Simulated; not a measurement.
# GaN: geometry relaxation (part 1 of 3)

The run: geometry relaxation of GaN (P1, 36 atoms in the cell). Method and program: DFT PBE, scalar-relativistic, plane waves, PAW, no spin polarisation.

The structure derives from a Materials Project entry. It belongs to a series of runs on one base structure; here: the perfect supercell shaken and relaxed. Figures and captions count atoms from 1; the log counts them from 0 in places.

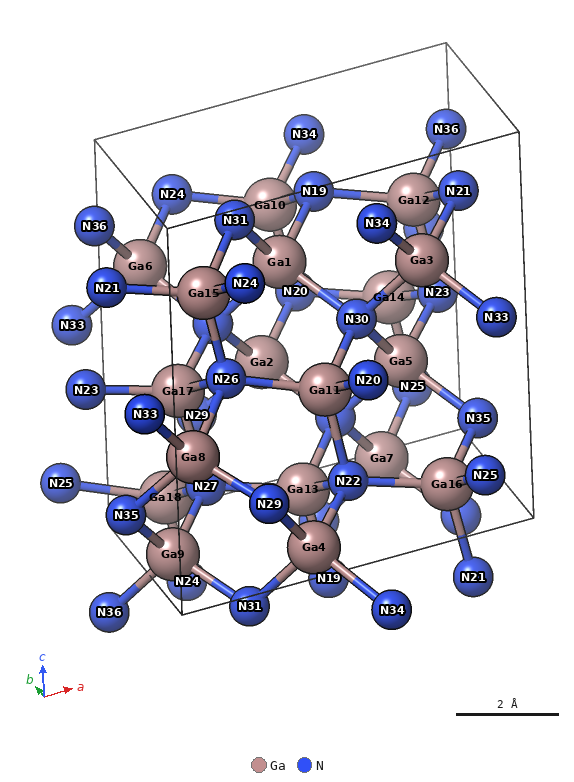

*The structure as given in the input (ball-and-stick view of the cell of the calculation, seen slightly off an axis; bonded neighbours outside the cell are drawn too; atoms are numbered from 1 in the order of the input).*

Near neighbours in the crystal (not all of them lie inside the picture): Ga has 4 N at 1.83 to 2.10 Å; N has 4 Ga at 1.83 to 2.10 Å.

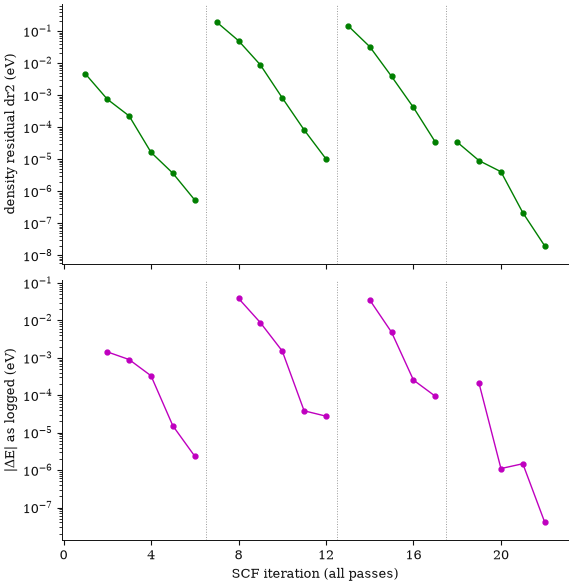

*Convergence of the self-consistent field: density residual dr2 and size of the energy change against the SCF iteration. The dotted lines part the SCF passes of the relaxation: geometry steps, rejected trials and re-solves on a re-selected basis.*

The passes take 6, 6, 5 and 5 iterations.

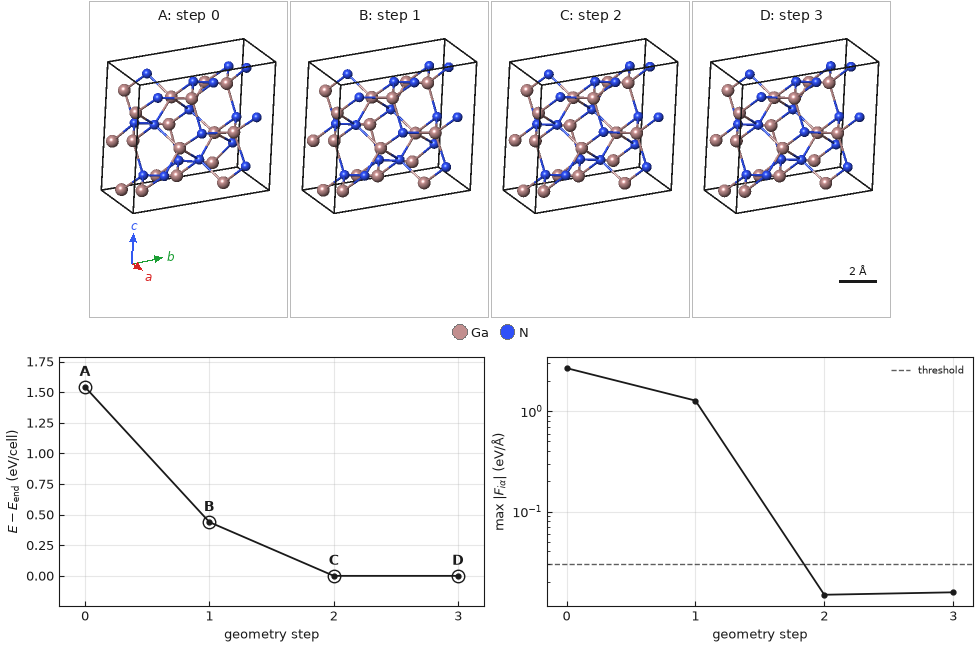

*Frames of the relaxation (ball-and-stick view of the cell of the calculation, seen slightly off an axis) above the curves, on which the letters mark them (the first geometry is step 0 here and step 1 in the log).*

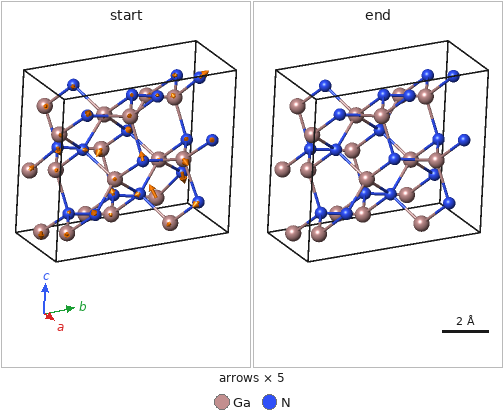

*Before (left) and after (right) the relaxation, at one scale (ball-and-stick view of the cell of the calculation, seen slightly off an axis). The orange arrows give the displacements, magnified 5 times.*

After 3 geometry steps the energy has fallen by 1.543 eV per cell of the calculation. The largest force component goes from 2.7 to 0.016 eV/Å. Ga18 moves most: 0.14 Å. Largest moves by element: Ga 0.14 Å, N 0.12 Å. The cell stays as it was. Distances before and after: Ga18–N25 2.103 → 1.968 Å, Ga17–N23 1.832 → 1.966 Å, Ga17–N27 2.095 → 1.967 Å, Ga18–N24 1.850 → 1.966 Å. Among the angles that change: Ga4–N29–Ga18 101.9° → 109.2°, N20–Ga14–N23 116.3° → 109.8°, Ga7–N34–Ga10 115.6° → 109.2°. The space group (tolerance 0.01 Å) goes from P1 (No. 1) to P6_3mc (No. 186). (Atoms are counted from 1 in the order of the input.)

The input and output of the run follow.

### Input file
```yaml
crystal:
  lattice:
    - [4.8275356946, 2.7871790329, 5.2431089265]
    - [-4.8275356947, 2.7871790328, 5.2431089265]
    - [1.0e-10, -5.5743580657, 5.2431089265]
  atoms:
    - { symbol: Ga, position: [0.3880081273, 0.3890363481, 0.7270900461] }
    - { symbol: Ga, position: [0.3918196985, 0.7212180373, 0.390155753] }
    - { symbol: Ga, position: [0.7227621882, 0.0497721312, 0.7254871743] }
    - { symbol: Ga, position: [0.3887306205, 0.0545001241, 0.0650717817] }
    - { symbol: Ga, position: [0.7190255455, 0.3895499152, 0.3873874743] }
    - { symbol: Ga, position: [0.058754505, 0.7127520907, 0.7245871719] }
    - { symbol: Ga, position: [0.7198705243, 0.7262515437, 0.05798541] }
    - { symbol: Ga, position: [0.0575917194, 0.0493891658, 0.3828925535] }
    - { symbol: Ga, position: [0.0568389628, 0.3895469669, 0.0533132211] }
    - { symbol: Ga, position: [0.4441231006, 0.781298274, 0.7706851053] }
    - { symbol: Ga, position: [0.4473715238, 0.1071868488, 0.4464816296] }
    - { symbol: Ga, position: [0.7830393238, 0.4447102798, 0.7761123895] }
    - { symbol: Ga, position: [0.4410440503, 0.4465730085, 0.1115679471] }
    - { symbol: Ga, position: [0.767086592, 0.773470809, 0.4515706216] }
    - { symbol: Ga, position: [0.115560695, 0.1048557831, 0.7805053161] }
    - { symbol: Ga, position: [0.7814813428, 0.1100975143, 0.1172001078] }
    - { symbol: Ga, position: [0.1007747448, 0.4521600166, 0.4508085501] }
    - { symbol: Ga, position: [0.1188544956, 0.7846705047, 0.0936750858] }
    - { symbol: "N", position: [0.5167425586, 0.5151439269, 0.8480105432] }
    - { symbol: "N", position: [0.519358, 0.8475805189, 0.5126870405] }
    - { symbol: "N", position: [0.8574118871, 0.1755901859, 0.8429279276] }
    - { symbol: "N", position: [0.5164696518, 0.1785254641, 0.1769179618] }
    - { symbol: "N", position: [0.8539654095, 0.5155551228, 0.5016732513] }
    - { symbol: "N", position: [0.1837059129, 0.852944041, 0.8461981374] }
    - { symbol: "N", position: [0.8395742113, 0.8563062769, 0.1843541283] }
    - { symbol: "N", position: [0.1833042199, 0.1761601818, 0.5256334313] }
    - { symbol: "N", position: [0.1811262267, 0.5180264862, 0.1702333992] }
    - { symbol: "N", position: [0.2287143833, 0.567081745, 0.5657265153] }
    - { symbol: "N", position: [0.2374960141, 0.898700881, 0.2517556502] }
    - { symbol: "N", position: [0.5677979304, 0.2300551083, 0.5711114087] }
    - { symbol: "N", position: [0.2367848026, 0.236822117, 0.9087971109] }
    - { symbol: "N", position: [0.5655866165, 0.577051096, 0.2364300396] }
    - { symbol: "N", position: [0.8980369804, 0.9051772296, 0.5673624342] }
    - { symbol: "N", position: [0.5691204965, 0.8921084065, 0.8955983008] }
    - { symbol: "N", position: [0.8999164206, 0.2412332728, 0.2283459812] }
    - { symbol: "N", position: [0.9063945799, 0.5695603348, 0.8992707598] }
basis:
  ecutwfc: 420
  xc_grid: 2
kpoints:
  mp_grid: { grid: [2, 2, 2], shift: [0.5, 0.5, 0.5] }
hamiltonian:
  xc: pbe
scf:
  occupations: { method: gaussian, width: 0.02 }
output:
  forces: true
  stress: false
  eigenvalues: true
relax:
  adjacent_minimum: "off"
  f_tol: 0.03
  max_steps: 25
```

Run as:
```bash
dft run input.yaml --threads 8 --pin off --max-ram 16384MiB --backend cpu --events-out ev --progress --plain --runs-dir out
```

### Log
```
Engine: dft, aarch64-unknown-linux-gnu
Pseudopotentials: kind: paw
Pseudopotential: Ga, paw, valence charge 13, recommended cutoff 420 eV (normal), Ga.paw
Pseudopotential: N, paw, valence charge 5, recommended cutoff 420 eV (normal), N.paw
Functional definition: PBE
  parameter kappa = 0.804
  parameter beta = 0.06672455060314922
  exchange = pbe_x(kappa = kappa, mu = beta*pi^2/3)
  correlation = pbe_c(beta = beta)
Crystal: 36 atoms, lattice volume = 423.283 Å³
Basis set: ecut = 420 eV, 8267 PW (Γ), exchange–correlation on 108×108×108 points (8 copies of the dense FFT grid, shifted against one another)
Bands: 198, of which v1, the nominal top of the filled ones, is band 162 counted from 1 (161 counted from 0)
Symmetry: 1 space group operations
Space group: P1 (ITA 1), of the structure as read, at distance tolerance 7.5e-5 Å
k-points: 4 of 8 (time reversal used)
Non-local potential: Ga, projectors of the file, l = 0: 2, l = 1: 2, l = 2: 3, l = 3: 1
Non-local potential: N, projectors of the file, l = 0: 2, l = 1: 2, l = 2: 1
PAW form: soft (Blöchl's): semilocal exchange-correlation on the pseudo side does not see the compensation charge
PAW one-centre angular grid: Ga, 590 points (default); XC on 64 Gauss nodes
PAW one-centre angular grid: N, 110 points (default); XC on 64 Gauss nodes
Initial density: superposition of atomic densities (neutral atoms: chi_scale 0, normalization atom), corrected by the library's trained network
Initial wavefunctions: pseudopotential atomic-orbital guess
Functional: x = pbe(κ = 0.804, μ = 0.2195149727645171), c = pbe(β = 0.06672455060314922)
SCF iter   1: F=—  HF=-75020.974786 eV  |F-HF|=—  |Δ(HF+E_count)|=         —  Δρ=1.05e-3  dr2=4.61e-3  ethr=1.77e-3  ⟨swp⟩=6.0  Hψ=2820  notcnv=0  defer=17
preconditioner: auto → Resta (q_TF=auto, 2.609 Å⁻¹)  ε∞=4.9  [insulator: Δε(μ)=2.973 eV  Ē_g=16.352 eV  σ=0.020 eV  W_gap=1.00  n_scr=130 (ndim 8)  ℏωp=32.5 eV  f_vac=0.010  D(μ)=0.00/eV (n_scr^D=0)  ε∞_Penn≈4.9]
SCF iter   2: F=—  HF=-75020.976230 eV  |F-HF|=—  |Δ(HF+E_count)|=   1.44e-3  Δρ=5.15e-4  dr2=7.50e-4  ethr=1.42e-6  ⟨swp⟩=2.0  Hψ=1564  notcnv=0  defer=102
SCF iter   3: F=—  HF=-75020.977128 eV  |F-HF|=—  |Δ(HF+E_count)|=   8.98e-4  Δρ=2.49e-4  dr2=2.25e-4  ethr=2.31e-7  ⟨swp⟩=3.0  Hψ=1415  notcnv=0  defer=102
SCF iter   4: F=—  HF=-75020.977459 eV  |F-HF|=—  |Δ(HF+E_count)|=   3.31e-4  Δρ=6.00e-5  dr2=1.65e-5  ethr=6.96e-8  ⟨swp⟩=2.0  Hψ=1322  notcnv=0  defer=102
iter 5 did not close the SCF: its close was put off for the readings that it lacked (scf_convergence_deferred on its scf_iter line)
SCF iter   5: F=-75020.977475 eV  HF=-75020.977474 eV  |F-HF|=1.25e-6  |Δ(HF+E_count)|=   1.52e-5  Δρ=3.27e-5  dr2=3.67e-6  ethr=5.10e-9  ⟨swp⟩=2.0  Hψ=1322  notcnv=0  defer=102
SCF iter   6: F=-75020.977476 eV  HF=-75020.977476 eV  |F-HF|=1.22e-7  |Δ(HF+E_count)|=   2.35e-6  Δρ=1.12e-5  dr2=5.37e-7  ethr=1.13e-9  ⟨swp⟩=6.5  Hψ=3106  notcnv=0
SCF 1 converged in 6 iterations: F = -75020.977476 eV  dr2 = 5.37e-7
  greatest PAW one-centre occupation: 0.996 electrons in one spin orbital (limit 2), on the Ga atom at site 17 (counted from 0), in its partial waves of l = 2
relax step   1: F+E_penalty+E_count = -75020.97747635 eV  Δ(F+E_penalty+E_count) = +0.000e0 eV  max|allowed force component| = 2.694e0 eV/Å  Δτ_max = 0.0000 Å  (6 SCF iters, dr2 threshold 2.25e-5 eV, accepted)
Initial density: handed on by an earlier stage of this run
Initial wavefunctions: those handed on with the density
iter 1 solved again at ethr=5.81e-5 eV; its pass at ethr=3.10e-3 eV (dr2=1.88e-1 eV) is discarded
SCF iter   1: F=—  HF=-75022.130071 eV  |F-HF|=—  |Δ(HF+E_count)|=         —  Δρ=9.74e-3  dr2=1.91e-1  ethr=5.81e-5  ⟨swp⟩=2.0  Hψ=2309  notcnv=0  defer=121
preconditioner: auto → Resta (q_TF=auto, 2.609 Å⁻¹)  ε∞=4.9  [insulator: Δε(μ)=3.049 eV  Ē_g=16.387 eV  σ=0.020 eV  W_gap=1.00  n_scr=130 (ndim 8)  ℏωp=32.5 eV  f_vac=0.011  D(μ)=0.00/eV (n_scr^D=0)  ε∞_Penn≈4.9]
SCF iter   2: F=—  HF=-75022.091278 eV  |F-HF|=—  |Δ(HF+E_count)|=   3.88e-2  Δρ=4.83e-3  dr2=5.00e-2  ethr=5.81e-5  ⟨swp⟩=2.0  Hψ=827  notcnv=0  defer=121
SCF iter   3: F=—  HF=-75022.082575 eV  |F-HF|=—  |Δ(HF+E_count)|=   8.70e-3  Δρ=1.51e-3  dr2=8.80e-3  ethr=1.54e-5  ⟨swp⟩=2.0  Hψ=1270  notcnv=0  defer=121
SCF iter   4: F=—  HF=-75022.081057 eV  |F-HF|=—  |Δ(HF+E_count)|=   1.52e-3  Δρ=3.84e-4  dr2=8.26e-4  ethr=2.72e-6  ⟨swp⟩=2.0  Hψ=1414  notcnv=0  defer=121
SCF iter   5: F=—  HF=-75022.081018 eV  |F-HF|=—  |Δ(HF+E_count)|=   3.84e-5  Δρ=1.37e-4  dr2=8.27e-5  ethr=3.09e-8  ⟨swp⟩=10.0  Hψ=3818  notcnv=0
SCF iter   6: F=-75022.080994 eV  HF=-75022.080991 eV  |F-HF|=3.05e-6  |Δ(HF+E_count)|=   2.76e-5  Δρ=5.05e-5  dr2=1.03e-5  ethr=2.55e-8  ⟨swp⟩=6.2  Hψ=3124  notcnv=0
SCF 2 converged in 6 iterations: F = -75022.080994 eV  dr2 = 1.03e-5
  greatest PAW one-centre occupation: 0.995 electrons in one spin orbital (limit 2), on the Ga atom at site 17 (counted from 0), in its partial waves of l = 2
relax step   2: F+E_penalty+E_count = -75022.08099386 eV  Δ(F+E_penalty+E_count) = -1.104e0 eV  max|allowed force component| = 1.279e0 eV/Å  Δτ_max = 0.0844 Å  (6 SCF iters, dr2 threshold 1.00e-4 eV, accepted)
SCF iter   1: F=—  HF=-75022.560199 eV  |F-HF|=—  |Δ(HF+E_count)|=         —  Δρ=8.27e-3  dr2=1.48e-1  ethr=3.33e-4  ⟨swp⟩=4.0  Hψ=1876  notcnv=0  defer=121
preconditioner: auto → Resta (q_TF=auto, 2.609 Å⁻¹)  ε∞=4.9  [insulator: Δε(μ)=3.084 eV  Ē_g=16.393 eV  σ=0.020 eV  W_gap=1.00  n_scr=130 (ndim 8)  ℏωp=32.5 eV  f_vac=0.011  D(μ)=0.00/eV (n_scr^D=0)  ε∞_Penn≈4.9]
SCF iter   2: F=—  HF=-75022.525038 eV  |F-HF|=—  |Δ(HF+E_count)|=   3.52e-2  Δρ=3.91e-3  dr2=3.26e-2  ethr=4.58e-5  ⟨swp⟩=3.0  Hψ=1511  notcnv=0  defer=121
SCF iter   3: F=—  HF=-75022.520225 eV  |F-HF|=—  |Δ(HF+E_count)|=   4.81e-3  Δρ=1.00e-3  dr2=3.84e-3  ethr=1.01e-5  ⟨swp⟩=2.0  Hψ=1317  notcnv=0  defer=121
SCF iter   4: F=—  HF=-75022.519971 eV  |F-HF|=—  |Δ(HF+E_count)|=   2.54e-4  Δρ=3.05e-4  dr2=4.13e-4  ethr=1.18e-6  ⟨swp⟩=2.0  Hψ=1312  notcnv=0  defer=121
SCF iter   5: F=-75022.520039 eV  HF=-75022.520065 eV  |F-HF|=2.60e-5  |Δ(HF+E_count)|=   9.40e-5  Δρ=8.48e-5  dr2=3.44e-5  ethr=3.09e-8  ⟨swp⟩=9.0  Hψ=3823  notcnv=0
SCF 3 converged in 5 iterations: F = -75022.520039 eV  dr2 = 3.44e-5
  greatest PAW one-centre occupation: 0.995 electrons in one spin orbital (limit 2), on the Ga atom at site 6 (counted from 0), in its partial waves of l = 2
relax step   3: F+E_penalty+E_count = -75022.52003900 eV  Δ(F+E_penalty+E_count) = -4.390e-1 eV  max|allowed force component| = 1.482e-2 eV/Å  Δτ_max = 0.0785 Å  (5 SCF iters, dr2 threshold 1.00e-4 eV, accepted)
iter 1 solved again at ethr=1.06e-8 eV; its pass at ethr=3.10e-3 eV (dr2=3.43e-5 eV) is discarded
SCF iter   1: F=—  HF=-75022.520265 eV  |F-HF|=—  |Δ(HF+E_count)|=         —  Δρ=8.48e-5  dr2=3.43e-5  ethr=1.06e-8  ⟨swp⟩=1.0  Hψ=1856  notcnv=0
preconditioner: auto → Resta (q_TF=auto, 2.609 Å⁻¹)  ε∞=4.9  [insulator: Δε(μ)=3.085 eV  Ē_g=16.384 eV  σ=0.020 eV  W_gap=1.00  n_scr=130 (ndim 8)  ℏωp=32.5 eV  f_vac=0.011  D(μ)=0.00/eV (n_scr^D=0)  ε∞_Penn≈4.9]
SCF iter   2: F=—  HF=-75022.520059 eV  |F-HF|=—  |Δ(HF+E_count)|=   2.06e-4  Δρ=4.06e-5  dr2=9.07e-6  ethr=1.06e-8  ⟨swp⟩=2.0  Hψ=1307  notcnv=0
SCF iter   3: F=—  HF=-75022.520060 eV  |F-HF|=—  |Δ(HF+E_count)|=   1.10e-6  Δρ=2.64e-5  dr2=4.10e-6  ethr=2.80e-9  ⟨swp⟩=2.0  Hψ=1271  notcnv=0
SCF iter   4: F=—  HF=-75022.520061 eV  |F-HF|=—  |Δ(HF+E_count)|=   1.48e-6  Δρ=7.05e-6  dr2=2.16e-7  ethr=1.26e-9  ⟨swp⟩=2.0  Hψ=1319  notcnv=0
SCF iter   5: F=-75022.520061 eV  HF=-75022.520061 eV  |F-HF|=9.87e-9  |Δ(HF+E_count)|=   4.07e-8  Δρ=2.24e-6  dr2=2.00e-8  ethr=3.09e-11  ⟨swp⟩=6.0  Hψ=3145  notcnv=0
SCF 4 converged in 5 iterations: F = -75022.520061 eV  dr2 = 2.00e-8
  greatest PAW one-centre occupation: 0.995 electrons in one spin orbital (limit 2), on the Ga atom at site 1 (counted from 0), in its partial waves of l = 2
```

Run time: the PBE relaxation behind this (36 atoms in its input) took 39 s of wall time on 8 threads of Arm Neoverse V1, with a peak memory of 1.7 GiB. The host was shared with other jobs. The program was a development build.
